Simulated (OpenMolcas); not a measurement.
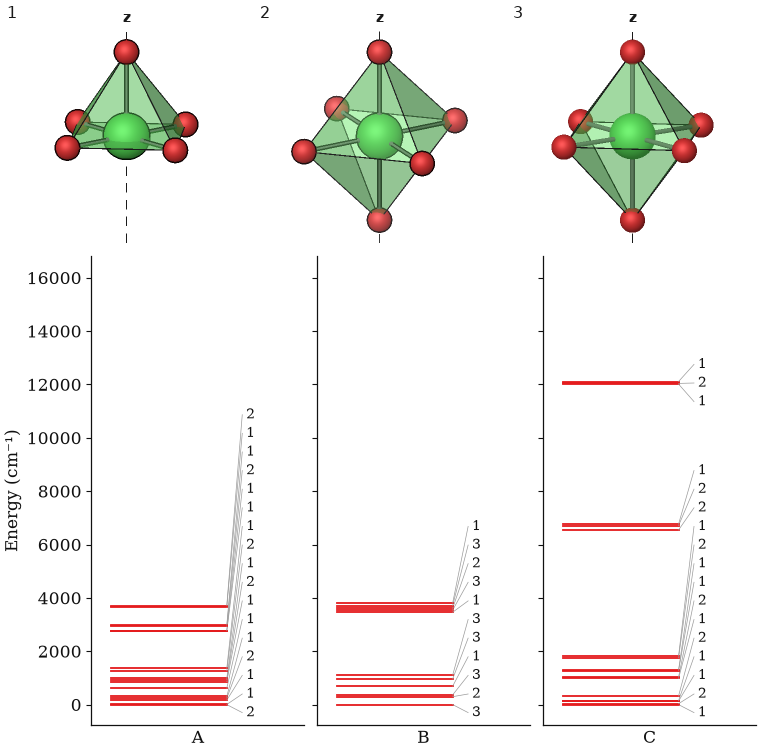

Ni⁴⁺ (3d⁶) among point charges in three arrangements (top) and its lowest levels in each (bottom, numbers are degeneracies). The calculation used state-averaged SS-CASPT2, IPEA shift 0.25, imaginary shift 0.1 hartree, closed shells 3s 3p correlated, active space 6 electrons in the shell 3d, basis ANO-RCC-VDZP, DKH2 scalar Hamiltonian, spin-orbit coupling by RASSI with atomic mean-field integrals (OpenMolcas).

(1) 5 point charges of −1.5 e at 1.59 Å, arranged as: square pyramid (C4v), axial distortion 1.13
(2) 6 point charges of −1.2 e at 1.82 Å, arranged as: tetragonal octahedron (D4h), axial distortion 1.04
(3) 6 point charges of −1.43 e at 1.85 Å, arranged as: octahedron (Oh)

Match the level schemes to the arrangements.

Answer. A is (2). The ground level is E, doubly degenerate, 100 % from states of spin multiplicity 5. Its principal g values are 0.00, 0.00 and 8.50, easy-axis. The next level lies at 4.6 cm⁻¹ (B₂). B is (3). The ground level is T₂, 3-fold degenerate, 100 % from states of spin multiplicity 5. The next level lies at 297 cm⁻¹ (E). C is (1). The ground level is non-degenerate, 100 % from states of spin multiplicity 5. The next level lies at 34 cm⁻¹.

Caveat: point charges lack covalency, field too small at true ligand charges; small active space favours high spin, ground spin may be wrong.

Run times: 3 timed runs behind this needed 3.4 to 12 s of wall time each, on one thread of various AMD EPYC and Intel Xeon processors. Launch command: `OMP_NUM_THREADS=1 MOLCAS_MEM=1689 MOLCAS_PROJECT=a pymolcas a.inp > a.log`. The hosts were shared with other jobs, which can slow a run.
